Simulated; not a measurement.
**GaAsN: single-point calculation**

System: GaAsN (slab, 6 atoms in the cell).
Method: DFT, LDA, plane waves, PAW, PAW set soft_1, no spin polarisation.

The structure derives from an entry of the Crystallography Open Database. Figures and captions count atoms from 1; the log counts them from 0 in places.

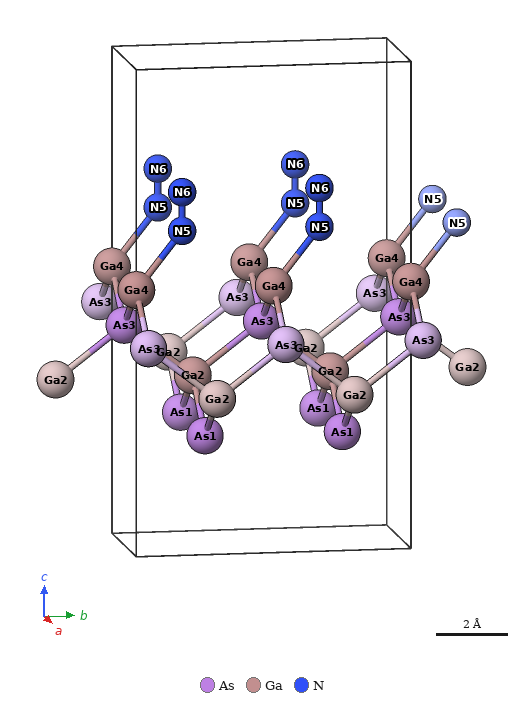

Figure 1. The structure (ball-and-stick view of the 1 × 2 repeat of the cell, with the vacuum cut short, seen slightly off an axis; neighbours outside the cell are drawn fainter; atoms are numbered from 1 in the order of the input). An atom can appear more than once, as a periodic image.

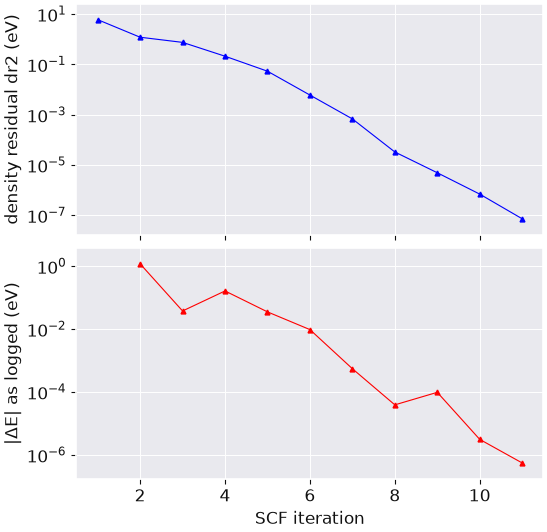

Figure 2. Convergence of the self-consistent field: density residual dr2 and size of the energy change against the SCF iteration. The residual falls at every step.

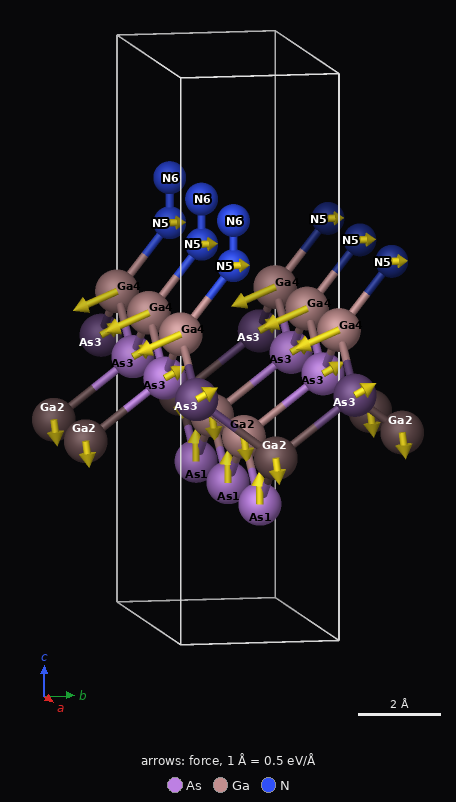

Figure 3. Forces on the atoms as yellow arrows (ball-and-stick view of the 2 × 1 repeat of the cell, with the vacuum cut short, seen slightly off an axis; neighbours outside the cell are drawn fainter; atoms are numbered from 1 in the order of the input); the smallest are left out. The largest act on Ga4 (0.60 eV/Å); As1 (0.42 eV/Å); Ga2 (0.34 eV/Å); As3 (0.31 eV/Å), among others. The geometry is not a stationary point of this energy.

The input and output of the run follow.

The input
```yaml
crystal:
  lattice:
    - [3.9617670078, 0.0, 0.0]
    - [0.0, 3.9617670078, 0.0]
    - [0.0, 0.0, 20.8611875407]
  atoms:
    - { symbol: As, position: [0.0, 0.5, 0.1917436384] }
    - { symbol: Ga, position: [0.5, 0.5, 0.2588872828] }
    - { symbol: As, position: [0.5, 0.0, 0.3311748275] }
    - { symbol: Ga, position: [0.0, 0.0, 0.3960075391] }
    - { symbol: "N", position: [0.0, 0.3333333333, 0.4757640015] }
    - { symbol: "N", position: [0.0, 0.3333333333, 0.5292885977] }
kpoints:
  mp_grid: { grid: [7, 7, 1] }
hamiltonian:
  xc: lda
  pseudopotentials: { kind: paw, paw: { folder: soft_1 } }
scf:
  occupations: { method: gaussian, width: 0.05 }
  n_extra_bands: 1
output:
  forces: true
  eigenvalues: true
efield:
  axis: 3
  dipole_correction: true
  ramp_width: 0.04
```

Launch command:
```bash
dft run input.yaml --threads 1 --pin off --max-ram 3072MiB --backend cpu --events-out ev --progress --plain --runs-dir out
```

The program's output
```
Warning: [file] the record states the generating functional pbe (its physics header spells it `PBE`), which answers neither for hamiltonian.xc's functional nor for the lda family's — results may be inconsistent (PPs are generated against a specific XC)
Warning: [file] the record states the generating functional pbe (its physics header spells it `PBE`), which answers neither for hamiltonian.xc's functional nor for the lda family's — results may be inconsistent (PPs are generated against a specific XC)
Warning: [file] the record states the generating functional pbe (its physics header spells it `PBE`), which answers neither for hamiltonian.xc's functional nor for the lda family's — results may be inconsistent (PPs are generated against a specific XC)
scf.n_extra_bands = 1 over 33 filled bands (N_el = 66.0): the run solves 34 bands
Engine: dft, aarch64-unknown-linux-gnu
Pseudopotentials: kind: paw
Pseudopotential: As, paw, valence charge 15, recommended cutoff 420 eV (normal), [file]
Pseudopotential: Ga, paw, valence charge 13, recommended cutoff 420 eV (normal), [file]
Pseudopotential: N, paw, valence charge 5, recommended cutoff 420 eV (normal), [file]
Functional definition: SPW92
  exchange = slater_x
  correlation = pw_c
Crystal: 6 atoms, lattice volume = 327.429 Å³
Basis set: ecut = 420 eV, 6429 PW (Γ)
Bands: 34, of which v1, the nominal top of the filled ones, is band 33 counted from 1 (32 counted from 0)
Symmetry: 2 space group operations
Space group: Pm (ITA 6), of the structure as read, at distance tolerance 6.9e-5 Å
k-points: 16 of 49 (time reversal used)
Non-local potential: As, projectors of the file, l = 0: 2, l = 1: 2, l = 2: 3, l = 3: 1
Non-local potential: Ga, projectors of the file, l = 0: 2, l = 1: 2, l = 2: 3, l = 3: 1
Non-local potential: N, projectors of the file, l = 0: 2, l = 1: 2, l = 2: 1
PAW form: soft (Blöchl's): semilocal exchange-correlation on the pseudo side does not see the compensation charge
PAW frozen core: As, regenerated for the run's functional, and the local potential with it (the file was generated under x = pbe(κ = 0.804, μ = 0.2195149727645171), c = pbe(β = 0.06672455060314922))
PAW frozen core: Ga, regenerated for the run's functional, and the local potential with it (the file was generated under x = pbe(κ = 0.804, μ = 0.2195149727645171), c = pbe(β = 0.06672455060314922))
PAW frozen core: N, regenerated for the run's functional, and the local potential with it (the file was generated under x = pbe(κ = 0.804, μ = 0.2195149727645171), c = pbe(β = 0.06672455060314922))
PAW one-centre angular grid: As, 590 points (default); XC on 64 Gauss nodes
PAW one-centre angular grid: Ga, 590 points (default); XC on 64 Gauss nodes
PAW one-centre angular grid: N, 110 points (default); XC on 64 Gauss nodes
Initial density: superposition of atomic densities (neutral atoms: chi_scale 0, normalization atom)
Initial wavefunctions: pseudopotential atomic-orbital guess
Functional: x = slater, c = lda
SCF iter   1: F=—  HF=-17708.040869 eV  |F-HF|=—  |Δ(HF+E_count)|=         —  Δρ=3.66e-2  dr2=6.00e0  ethr=3.10e-3  p=0.000 e·Å  D=2.60e-8 V/Å  ΔV_dip=-0.00 eV  dr2_dipole=9.98e-1  V_vac-E_F(+/−)=5.93/5.93 eV  ⟨swp⟩=5.9  Hψ=2300  notcnv=0
efield: sawtooth ramp at fractional position 0.8405 (placed from the atoms, in the widest stretch of the axis that holds none; the zero of the levels goes with the place), width 0.0400; the density the first Hamiltonian is built on has a dipole p = 0.000 e·Å; the dipole correction subtracts the counter field D = 2.60e-8 V/Å, which shifts the + side's vacuum level by -0.00 eV against the − side's; the planar-averaged density in the ramp window peaks in size at 4.8e-7 e/Å³
preconditioner: auto → LDOS  [metal: Δε(μ)=0.059 eV  Ē_g=10.323 eV  σ=0.050 eV  W_gap=0.45  n_scr=48 (ndim 8)  ℏωp=13.6 eV  f_vac=0.560  D(μ)=6.04/eV (n_scr^D=40)  β→1.0]
SCF iter   2: F=—  HF=-17706.865650 eV  |F-HF|=—  |Δ(HF+E_count)|=    1.18e0  Δρ=1.60e-2  dr2=1.20e0  ethr=3.10e-3  p=0.052 e·Å  D=2.86e-2 V/Å  ΔV_dip=-0.60 eV  dr2_dipole=1.52e-1  V_vac-E_F(+/−)=5.02/5.62 eV  ⟨swp⟩=2.6  Hψ=1101  notcnv=0
SCF iter   3: F=—  HF=-17706.828208 eV  |F-HF|=—  |Δ(HF+E_count)|=   3.74e-2  Δρ=9.98e-3  dr2=7.49e-1  ethr=1.82e-3  p=0.056 e·Å  D=3.11e-2 V/Å  ΔV_dip=-0.65 eV  dr2_dipole=1.52e-1  V_vac-E_F(+/−)=4.97/5.62 eV  ⟨swp⟩=2.6  Hψ=959  notcnv=0
SCF iter   4: F=—  HF=-17706.665892 eV  |F-HF|=—  |Δ(HF+E_count)|=   1.62e-1  Δρ=4.85e-3  dr2=2.11e-1  ethr=1.14e-3  p=0.071 e·Å  D=3.92e-2 V/Å  ΔV_dip=-0.82 eV  dr2_dipole=3.35e-2  V_vac-E_F(+/−)=4.82/5.64 eV  ⟨swp⟩=2.2  Hψ=1069  notcnv=0
SCF iter   5: F=—  HF=-17706.630902 eV  |F-HF|=—  |Δ(HF+E_count)|=   3.50e-2  Δρ=2.59e-3  dr2=5.35e-2  ethr=3.19e-4  p=0.086 e·Å  D=4.77e-2 V/Å  ΔV_dip=-1.00 eV  dr2_dipole=4.74e-3  V_vac-E_F(+/−)=4.68/5.67 eV  ⟨swp⟩=2.6  Hψ=934  notcnv=0
SCF iter   6: F=—  HF=-17706.621339 eV  |F-HF|=—  |Δ(HF+E_count)|=   9.56e-3  Δρ=1.06e-3  dr2=6.03e-3  ethr=8.11e-5  p=0.088 e·Å  D=4.87e-2 V/Å  ΔV_dip=-1.02 eV  dr2_dipole=5.58e-4  V_vac-E_F(+/−)=4.70/5.72 eV  ⟨swp⟩=2.1  Hψ=922  notcnv=0
SCF iter   7: F=—  HF=-17706.620794 eV  |F-HF|=—  |Δ(HF+E_count)|=   5.46e-4  Δρ=3.32e-4  dr2=6.80e-4  ethr=9.14e-6  p=0.087 e·Å  D=4.79e-2 V/Å  ΔV_dip=-1.00 eV  dr2_dipole=2.61e-8  V_vac-E_F(+/−)=4.73/5.72 eV  ⟨swp⟩=2.0  Hψ=906  notcnv=0
SCF iter   8: F=—  HF=-17706.620755 eV  |F-HF|=—  |Δ(HF+E_count)|=   3.87e-5  Δρ=6.78e-5  dr2=3.29e-5  ethr=1.03e-6  p=0.085 e·Å  D=4.71e-2 V/Å  ΔV_dip=-0.98 eV  dr2_dipole=1.01e-5  V_vac-E_F(+/−)=4.75/5.73 eV  ⟨swp⟩=2.0  Hψ=910  notcnv=0
SCF iter   9: F=—  HF=-17706.620852 eV  |F-HF|=—  |Δ(HF+E_count)|=   9.69e-5  Δρ=2.88e-5  dr2=4.91e-6  ethr=4.98e-8  p=0.085 e·Å  D=4.68e-2 V/Å  ΔV_dip=-0.98 eV  dr2_dipole=4.55e-8  V_vac-E_F(+/−)=4.75/5.73 eV  ⟨swp⟩=2.0  Hψ=726  notcnv=0
SCF iter  10: F=—  HF=-17706.620855 eV  |F-HF|=—  |Δ(HF+E_count)|=   3.09e-6  Δρ=9.51e-6  dr2=6.95e-7  ethr=7.44e-9  p=0.085 e·Å  D=4.68e-2 V/Å  ΔV_dip=-0.98 eV  dr2_dipole=2.42e-7  V_vac-E_F(+/−)=4.75/5.73 eV  ⟨swp⟩=2.6  Hψ=929  notcnv=0
SCF iter  11: F=-17706.620856 eV  HF=-17706.620855 eV  |F-HF|=1.19e-7  |Δ(HF+E_count)|=   5.50e-7  Δρ=3.90e-6  dr2=7.27e-8  ethr=1.52e-10  p=0.085 e·Å  D=4.67e-2 V/Å  ΔV_dip=-0.98 eV  dr2_dipole=2.32e-8  V_vac-E_F(+/−)=4.75/5.73 eV  ⟨swp⟩=3.6  Hψ=2633  notcnv=0
SCF 1 converged in 11 iterations: F = -17706.620856 eV  dr2 = 7.27e-8
  greatest PAW one-centre occupation: 0.999 electrons in one spin orbital (limit 2), on the As atom at site 0 (counted from 0), in its partial waves of l = 2
SCF converged after 11 iterations
Free energy (F): -17706.620856 eV
Harris-Foulkes:  -17706.620855 eV  (|F-HF|=1.19e-7)
Internal energy: -17706.618340 eV  (E = F + TS)
E sigma→0 (E₀):  -17706.619598 eV
Entropy (-TS):   -0.002515 eV (-0.419 meV/atom)
Fermi energy:    -0.877602 eV
Dipole field:    D = 0.046586 V/Å  (p = 0.084296 e·Å, saw-weighted, corrected)
Work function:   Φ+ = 4.7533 eV   Φ− = 5.7251 eV
Levels:          The Fermi level and band energies are counted from a zero that moves with the ramp; work functions are not
--- Per-component energies (eV) ---
  E_band       = -1257.259878
  E_kinetic    = 663.307130
  E_local      = -44292.764590  (includes V_loc(G=0)·N_el)
  E_nonlocal   = -889.831184
  E_hartree    = 22372.782344
  E_xc         = -375.707344
  E_vxc        = -399.221995  (∫ρ·V_xc dr)
  E_paw        = -7926.403714  (= ΣΔE_a)
  E_vpaw       = -1086.680928  (= ΣTr[D̂ρ^β])
  E_aug_tail   = 0.001157  (compensation charges beyond the density's cutoff)
  E_efield     = 0.001964  (sawtooth field / dipole correction)
  E_vefield    = 2.347400  (∫n·V_field dr)
  E_ewald      = 12734.228389
  E_core_change = 7.767509  (= ΣΔE_core)
  E_smearing   = -0.002515  (= −TS)
  E_closure    = -0.000000  (closes the sum)
  Σ components = -17706.620856   (vs F -17706.620856, Δ=0.00e0)
--- Forces (eV/Å), atoms counted from 1 ---
  atom   1  As     0.00000000    -0.00139305     0.41719624
  atom   2  Ga     0.00000000     0.04536431    -0.33480977
  atom   3  As     0.00000000     0.26979519     0.14453107
  atom   4  Ga     0.00000000    -0.55414813    -0.22748858
  atom   5  N      0.00000000     0.20498750    -0.00018044
  atom   6  N      0.00000000     0.03543447     0.00099075
  max |Σ_I F_I| component: 2.39e-4 eV/Å
--- Band table (eV; the first three rows and the last of 16) ---
  k-point 0: bands = ["-36.6350", "-36.6308", "-36.5961", "-36.5741", "-36.5739", "-35.9498", "-35.9301", "-35.9150", "-35.8654", "-35.8573", "-24.7854", "-16.4396", "-16.3810", "-16.3147", "-16.2762", "-16.2594", "-15.5700", "-15.5339", "-15.4757", "-15.4597", "-15.4146", "-13.3062", "-11.7119", "-11.0510", "-8.6150", "-8.5547", "-7.9152", "-6.0502", "-3.1249", "-2.9161", "-2.6668", "-1.4265", "-0.1481", "0.0028"]
  k-point 1: bands = ["-36.6350", "-36.6307", "-36.5962", "-36.5740", "-36.5738", "-35.9496", "-35.9301", "-35.9151", "-35.8654", "-35.8573", "-24.7823", "-16.4402", "-16.3794", "-16.3148", "-16.2763", "-16.2604", "-15.5742", "-15.5349", "-15.4753", "-15.4584", "-15.4163", "-13.1844", "-11.6576", "-11.0386", "-8.7120", "-8.5476", "-7.8570", "-6.0661", "-3.9630", "-3.0301", "-2.3773", "-1.4089", "-0.9113", "-0.1623"]
  k-point 2: bands = ["-36.6350", "-36.6307", "-36.5963", "-36.5741", "-36.5732", "-35.9491", "-35.9302", "-35.9152", "-35.8654", "-35.8573", "-24.7753", "-16.4420", "-16.3752", "-16.3148", "-16.2767", "-16.2626", "-15.5900", "-15.5287", "-15.4745", "-15.4561", "-15.4202", "-12.8695", "-11.5206", "-11.0483", "-8.8996", "-8.5316", "-7.7603", "-6.2179", "-5.0646", "-2.7887", "-2.4142", "-1.8724", "-1.3896", "-0.4624"]
  k-point 15: bands = ["-36.6356", "-36.6296", "-36.5964", "-36.5745", "-36.5722", "-35.9481", "-35.9306", "-35.9153", "-35.8659", "-35.8563", "-24.7562", "-16.4334", "-16.3810", "-16.3379", "-16.2821", "-16.2376", "-15.5886", "-15.5315", "-15.4938", "-15.4359", "-15.4157", "-11.6620", "-11.3785", "-10.3045", "-9.0127", "-8.8003", "-7.7124", "-7.2072", "-6.6473", "-4.1807", "-3.7298", "-2.1150", "-1.8967", "-1.3787"]
```

Key numbers

```csv
quantity,value
outcome,converged
electrons treated,66
free energy,−17706.6209 eV
Fermi energy,−0.878 eV
gap on the k-point mesh,none (metallic)
largest force (length of the vector),0.599 eV/Å
hardware,"1 thread of Arm Neoverse V2, 24 GiB of memory available, shared host"
wall time,22 s
peak memory,0.47 GiB
```

Notes

Settings chosen away from the usual ones: scf.n_extra_bands set to 1; basis.ecutwfc removed. Warnings of the run: the PAW datasets were made with another functional.
